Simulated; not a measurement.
C: field-gradient calculation

The run: field-gradient calculation of C (P6₃/mmc, 8 atoms in the cell). Method and program: DFT, PBE, plane waves, PAW, no spin polarisation.

Figures and captions count atoms from 1; the log counts them from 0 in places.

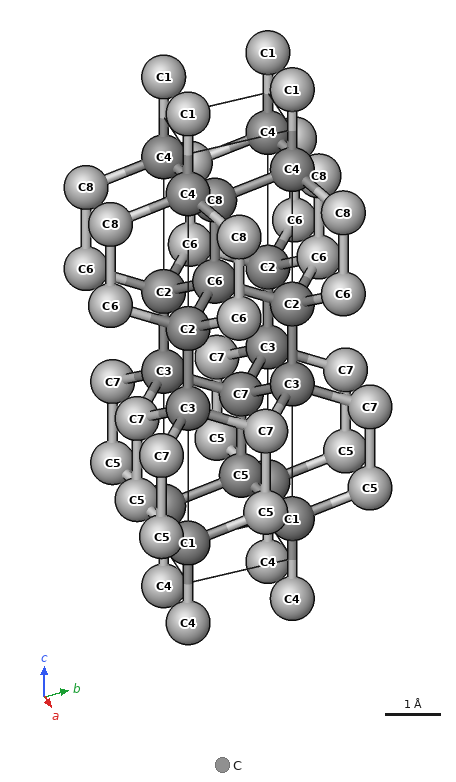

Figure 1. The structure (ball-and-stick view of the cell of the calculation, seen slightly off an axis; neighbours outside the cell are drawn fainter; atoms are numbered from 1 in the order of the input).

Input:
```yaml
crystal:
  lattice:
    - [2.5221, 0.0, 0.0]
    - [-1.26105, 2.1842026709, 0.0]
    - [0.0, 0.0, 8.2371]
  atoms:
    - { symbol: C, position: [0.0, 0.0, 0.0929896771] }
    - { symbol: C, position: [0.0, 0.0, 0.5929896771] }
    - { symbol: C, position: [0.0, 0.0, 0.4070103229] }
    - { symbol: C, position: [0.0, 0.0, 0.9070103229] }
    - { symbol: C, position: [0.3333333333, 0.6666666667, 0.1554755751] }
    - { symbol: C, position: [0.6666666667, 0.3333333333, 0.6554755751] }
    - { symbol: C, position: [0.3333333333, 0.6666666667, 0.3445244249] }
    - { symbol: C, position: [0.6666666667, 0.3333333333, 0.8445244249] }
kpoints:
  mp_grid: { grid: [12, 12, 4] }
scf:
  occupations: { method: fermi_dirac, width: 0.05 }
hamiltonian:
  xc: pbe
  pseudopotentials: { kind: paw, frozen_core: stored }
output:
  forces: true
  stress: true
  populations: true
  efg: {}
basis:
  ecutwfc: "25.7 Ry"
```

Command:
```bash
dft run input.yaml --threads 1 --pin off --max-ram 3072MiB --backend cpu --events-out ev --progress --plain --runs-dir out
```

Log:
```
Warning: basis.ecutwfc = 349.6663132609458 eV is below the records' recommended 420 eV, and the density's cutoff is lower with it unless basis.ecutrho_ratio is high enough to keep the records' density cutoff: compare with a run at a higher cutoff
Engine: dft, x86_64-unknown-linux-gnu
Pseudopotentials: kind: paw
Pseudopotential: C, paw, valence charge 4, recommended cutoff 420 eV (normal), C.paw
Functional definition: PBE
  parameter kappa = 0.804
  parameter beta = 0.06672455060314922
  exchange = pbe_x(kappa = kappa, mu = beta*pi^2/3)
  correlation = pbe_c(beta = beta)
Crystal: 8 atoms, lattice volume = 45.376 Å³
Basis set: ecut = 349.6663132609458 eV, 661 PW (Γ), exchange–correlation on 32×32×108 points (8 copies of the dense FFT grid, shifted against one another)
Bands: 24, of which v1, the nominal top of the filled ones, is band 16 counted from 1 (15 counted from 0)
Symmetry: 24 space group operations
Space group: P63/mmc (ITA 194), of the structure as read, at distance tolerance 3.6e-5 Å
k-points: 57 of 576
Non-local potential: C, projectors of the file, l = 0: 2, l = 1: 2, l = 2: 1
PAW form: soft (Blöchl's): semilocal exchange-correlation on the pseudo side does not see the compensation charge
PAW one-centre angular grid: C, 110 points (default); XC on 64 Gauss nodes
Initial density: superposition of atomic densities (neutral atoms: chi_scale 0, normalization atom), corrected by the library's trained network
Initial wavefunctions: pseudopotential atomic-orbital guess
Functional: x = pbe(κ = 0.804, μ = 0.2195149727645171), c = pbe(β = 0.06672455060314922)
SCF iter   1: F=—  HF=-2006.159108 eV  |F-HF|=—  |Δ(HF+E_count)|=         —  Δρ=5.59e-3  dr2=4.51e-3  ethr=1.77e-3  ⟨swp⟩=5.9  Hψ=6518  notcnv=0  defer=19
preconditioner: auto → none  [insulator: Δε(μ)=4.463 eV  Ē_g=17.043 eV  σ=0.050 eV  W_gap=1.00  n_scr=6 (ndim 8)  ℏωp=31.2 eV  f_vac=0.000  D(μ)=0.00/eV (n_scr^D=0)  ε∞_Penn≈4.3]
SCF iter   2: F=—  HF=-2006.160162 eV  |F-HF|=—  |Δ(HF+E_count)|=   1.05e-3  Δρ=2.66e-3  dr2=6.23e-4  ethr=1.41e-5  ⟨swp⟩=2.4  Hψ=2770  notcnv=0  defer=54
SCF iter   3: F=—  HF=-2006.160926 eV  |F-HF|=—  |Δ(HF+E_count)|=   7.64e-4  Δρ=7.92e-4  dr2=7.03e-5  ethr=1.95e-6  ⟨swp⟩=2.8  Hψ=2163  notcnv=0  defer=54
SCF iter   4: F=—  HF=-2006.161045 eV  |F-HF|=—  |Δ(HF+E_count)|=   1.19e-4  Δρ=1.20e-4  dr2=1.37e-6  ethr=2.20e-7  ⟨swp⟩=2.2  Hψ=1927  notcnv=0  defer=54
iter 5 did not close the SCF: its close was put off for the readings that it lacked (scf_convergence_deferred on its scf_iter line)
SCF iter   5: F=-2006.161047 eV  HF=-2006.161047 eV  |F-HF|=8.76e-9  |Δ(HF+E_count)|=   2.18e-6  Δρ=8.50e-6  dr2=1.11e-8  ethr=4.28e-9  ⟨swp⟩=2.5  Hψ=2056  notcnv=0  defer=54
SCF iter   6: F=-2006.161047 eV  HF=-2006.161047 eV  |F-HF|=4.56e-10  |Δ(HF+E_count)|=   9.85e-9  Δρ=1.19e-6  dr2=2.57e-10  ethr=3.47e-11  ⟨swp⟩=6.5  Hψ=5155  notcnv=0
SCF 1 converged in 6 iterations: F = -2006.161047 eV  dr2 = 2.57e-10
  greatest PAW one-centre occupation: 0.645 electrons in one spin orbital (limit 2), on the C atom at site 3 (counted from 0), in its partial waves of l = 0
```

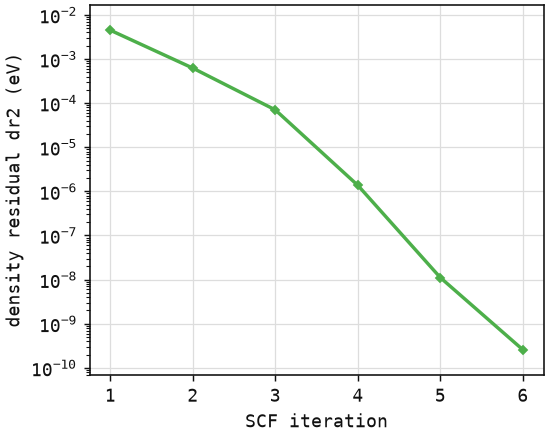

Figure 2. Convergence of the self-consistent field: density residual dr2 against the SCF iteration. The residual falls at every step.

```
SCF converged after 6 iterations
Free energy (F): -2006.161047 eV
Harris-Foulkes:  -2006.161047 eV  (|F-HF|=4.56e-10)
Internal energy: -2006.161047 eV  (E = F + TS)
E sigma→0 (E₀):  -2006.161047 eV
Fermi energy:    15.630605 eV
--- Per-component energies (eV) ---
  E_band       = 138.771337
  E_kinetic    = 739.256355
  E_local      = -490.582863  (includes V_loc(G=0)·N_el)
  E_nonlocal   = 211.369894
  E_hartree    = 107.880474
  E_xc         = -390.189739
  E_vxc        = -484.448555  (∫ρ·V_xc dr)
  E_paw        = -793.145675  (= ΣΔE_a)
  E_vpaw       = -52.584764  (= ΣTr[D̂ρ^β])
  E_aug_tail   = 0.000221  (compensation charges beyond the density's cutoff)
  E_ewald      = -1390.749715
  E_smearing   = -0.000000  (= −TS)
  E_closure    = 0.000000  (closes the sum)
  Σ components = -2006.161047   (vs F -2006.161047, Δ=0.00e0)
--- Forces (eV/Å), atoms counted from 1 ---
  atom   1  C      0.00000000    -0.00000000     0.00994606
  atom   2  C      0.00000000     0.00000000     0.00994606
  atom   3  C     -0.00000000    -0.00000000    -0.00994606
  atom   4  C      0.00000000     0.00000000    -0.00994606
  atom   5  C      0.00000000     0.00000000    -0.00087040
  atom   6  C      0.00000000    -0.00000000    -0.00087040
  atom   7  C      0.00000000     0.00000000     0.00087040
  atom   8  C      0.00000000    -0.00000000     0.00087040
  max |Σ_I F_I| component: 6.94e-17 eV/Å
--- Stress (GPa, compression-positive) ---
       -2.639601       0.000000       0.000000
       -0.000000      -2.639601       0.000000
        0.000000       0.000000       9.223266
  P = ⅓ Tr σ = 1.3147 GPa (13.147 kbar)
--- PAW observables at the nuclei: V_zz in 10²¹ V/m², potentials from the cell's mean, atoms counted from 1 ---
  atom   1  C  V_zz =    -0.091682   η = 0.0000   by run symmetry: allowed
            electrostatic potential = -419.116391 V   contact ρ = none
  atom   2  C  V_zz =    -0.091682   η = 0.0000   by run symmetry: allowed
            electrostatic potential = -419.116391 V   contact ρ = none
  atom   3  C  V_zz =    -0.091682   η = 0.0000   by run symmetry: allowed
            electrostatic potential = -419.116391 V   contact ρ = none
  atom   4  C  V_zz =    -0.091682   η = 0.0000   by run symmetry: allowed
            electrostatic potential = -419.116391 V   contact ρ = none
  atom   5  C  V_zz =    +0.176028   η = 0.0000   by run symmetry: allowed
            electrostatic potential = -419.087200 V   contact ρ = none
  atom   6  C  V_zz =    +0.176028   η = 0.0000   by run symmetry: allowed
            electrostatic potential = -419.087200 V   contact ρ = none
  atom   7  C  V_zz =    +0.176028   η = 0.0000   by run symmetry: allowed
            electrostatic potential = -419.087200 V   contact ρ = none
  atom   8  C  V_zz =    +0.176028   η = 0.0000   by run symmetry: allowed
            electrostatic potential = -419.087200 V   contact ρ = none
--- Band table (eV; the first three rows and the last of 57) ---
  k-point 0: bands = ["-8.1813", "-6.5142", "-6.4097", "-2.3701", "-0.0785", "6.7021", "6.8015", "10.4210", "10.4210", "11.5386", "11.5386", "11.6565", "11.6565", "13.2335", "13.4431", "13.4431", "18.6607", "18.6607", "19.1469", "20.5173", "20.5173", "20.9147", "21.3616", "21.3616"]
  k-point 1: bands = ["-8.0730", "-7.2112", "-5.5123", "-3.1620", "0.8917", "4.6404", "8.8880", "10.4997", "10.4997", "11.1008", "11.1008", "12.1780", "12.1780", "12.5413", "13.2482", "13.2482", "18.8913", "18.8913", "19.5199", "20.1199", "20.1199", "20.7173", "21.5995", "21.6535"]
  k-point 2: bands = ["-7.7488", "-7.7488", "-4.3877", "-4.3877", "2.6471", "2.6471", "10.7319", "10.7319", "10.7319", "10.7319", "10.9058", "10.9058", "12.7659", "12.7659", "12.7659", "12.7659", "19.4561", "19.4561", "19.4561", "19.4561", "20.1939", "20.1939", "21.6336", "21.6336"]
  k-point 56: bands = ["-0.8491", "-0.8491", "-0.6266", "-0.6266", "1.7099", "1.7099", "2.4498", "2.4498", "4.1085", "4.1085", "4.9000", "4.9000", "8.0400", "8.0400", "8.4039", "8.4039", "18.6689", "18.6689", "23.4054", "23.4054", "24.3481", "24.3481", "25.2805", "25.2805"]
--- Löwdin populations: 8 sites ---
  site symbol       q [e]
     0      C      3.9806
     1      C      3.9806
     2      C      3.9806
     3      C      3.9806
     4      C      3.9911
     5      C      3.9911
     6      C      3.9911
     7      C      3.9911
  spilling = 0.003541 (of n_electrons = 32.000000)
```

File populations.tsv:
```
# site	symbol	l	j	q
# orbitals = lowdin
# n_electrons = 32.000000
# spilling = 0.003541
0	C	0_2S	-	0.943835
0	C	1_2P	-	3.036773
1	C	0_2S	-	0.943835
1	C	1_2P	-	3.036773
2	C	0_2S	-	0.943835
2	C	1_2P	-	3.036773
3	C	0_2S	-	0.943835
3	C	1_2P	-	3.036773
4	C	0_2S	-	0.952177
4	C	1_2P	-	3.038889
5	C	0_2S	-	0.952177
5	C	1_2P	-	3.038889
6	C	0_2S	-	0.952177
6	C	1_2P	-	3.038889
7	C	0_2S	-	0.952177
7	C	1_2P	-	3.038889
```

Summary:

- outcome: converged
- space group (tolerance 0.01 Å): P6₃/mmc (194)
- electrons treated: 32
- free energy: −2006.1610 eV
- Fermi energy: 15.631 eV
- gap on the k-point mesh: 4.46 eV
- pressure: 1.31 GPa
- field gradient V_zz (10²¹ V/m²): C −0.0917, C −0.0917, C −0.0917, C −0.0917, C 0.18, C 0.18, C 0.18, C 0.18
- largest force (length of the vector), held atoms and coordinates included: 0.010 eV/Å
- hardware: 1 thread of AMD EPYC (Zen 5), 64 GiB of memory available, shared host
- wall time: 1 s
- peak memory: 0.35 GiB

Notes:

Settings chosen away from the usual ones: basis.ecutwfc = "25.7 Ry". These settings are looser than, or depart from, a standard set-up, so the numbers are not reference values for this system. Warnings of the run: the cutoff is below the recommended one.
